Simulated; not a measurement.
Cell and atoms:

```cif
data_structure
_symmetry_space_group_name_H-M 'P 1'
_symmetry_Int_Tables_number 1
_cell_length_a 5.6749
_cell_length_b 5.6749
_cell_length_c 5.6749
_cell_angle_alpha 90.000
_cell_angle_beta 90.000
_cell_angle_gamma 90.000
_cell_volume 182.75
loop_
_atom_site_label
_atom_site_type_symbol
_atom_site_fract_x
_atom_site_fract_y
_atom_site_fract_z
_atom_site_occupancy
Ge1 Ge 0.00000 0.00000 0.00000 1
Ge2 Ge 0.25000 0.75000 0.75000 1
Ge3 Ge 0.00000 0.50000 0.50000 1
Ge4 Ge 0.25000 0.25000 0.25000 1
Ge5 Ge 0.50000 0.00000 0.50000 1
Ge6 Ge 0.75000 0.75000 0.25000 1
Ge7 Ge 0.50000 0.50000 0.00000 1
Ge8 Ge 0.75000 0.25000 0.75000 1
```

Interpret the file: composition, symmetry and coordination.

The element is germanium. The lattice is face-centred cubic and the space group Fd-3m (No. 227). The arrangement is known as diamond. The cell holds eight atoms. Each Ge atom is coordinated by four Ge in a tetrahedral arrangement at 2.46 Å. The bonds build a three-dimensional framework.

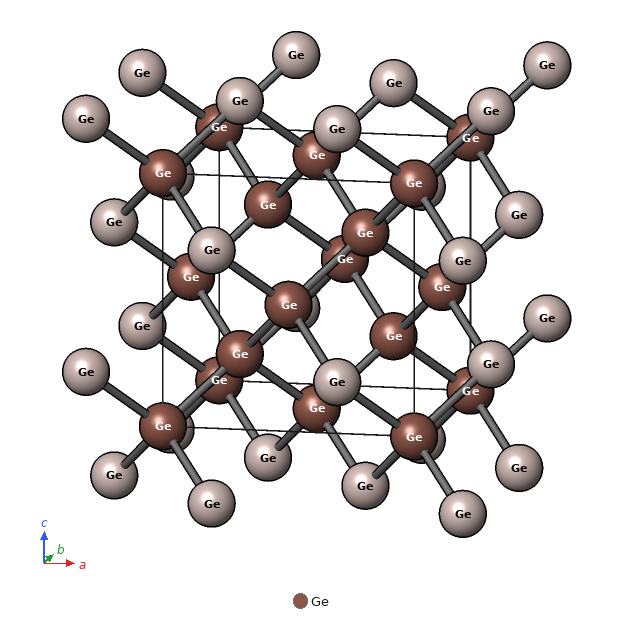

Ball-and-stick drawing of the structure, looking slightly off an axis. The outline marks the conventional unit cell. Periodic images bonded to atoms of the box are shown as well, in fainter colours. Colours: germanium brown.

Its origin is a structure based on an entry of the Materials Project. The structure drawn was relaxed with DFT PBEsol, scalar-relativistic, plane waves, PAW.

Run time: a run of the PBEsol cell relaxation behind this (2 atoms in its input) took 2.7 s of wall time on 4 threads of Arm Neoverse V1, with a peak memory of 0.37 GiB. Launch command: `dft run input.yaml --threads 4 --pin off --max-ram 8192MiB --backend cpu --events-out ev --progress --plain --runs-dir out`. The host was shared, and the program was a development build.
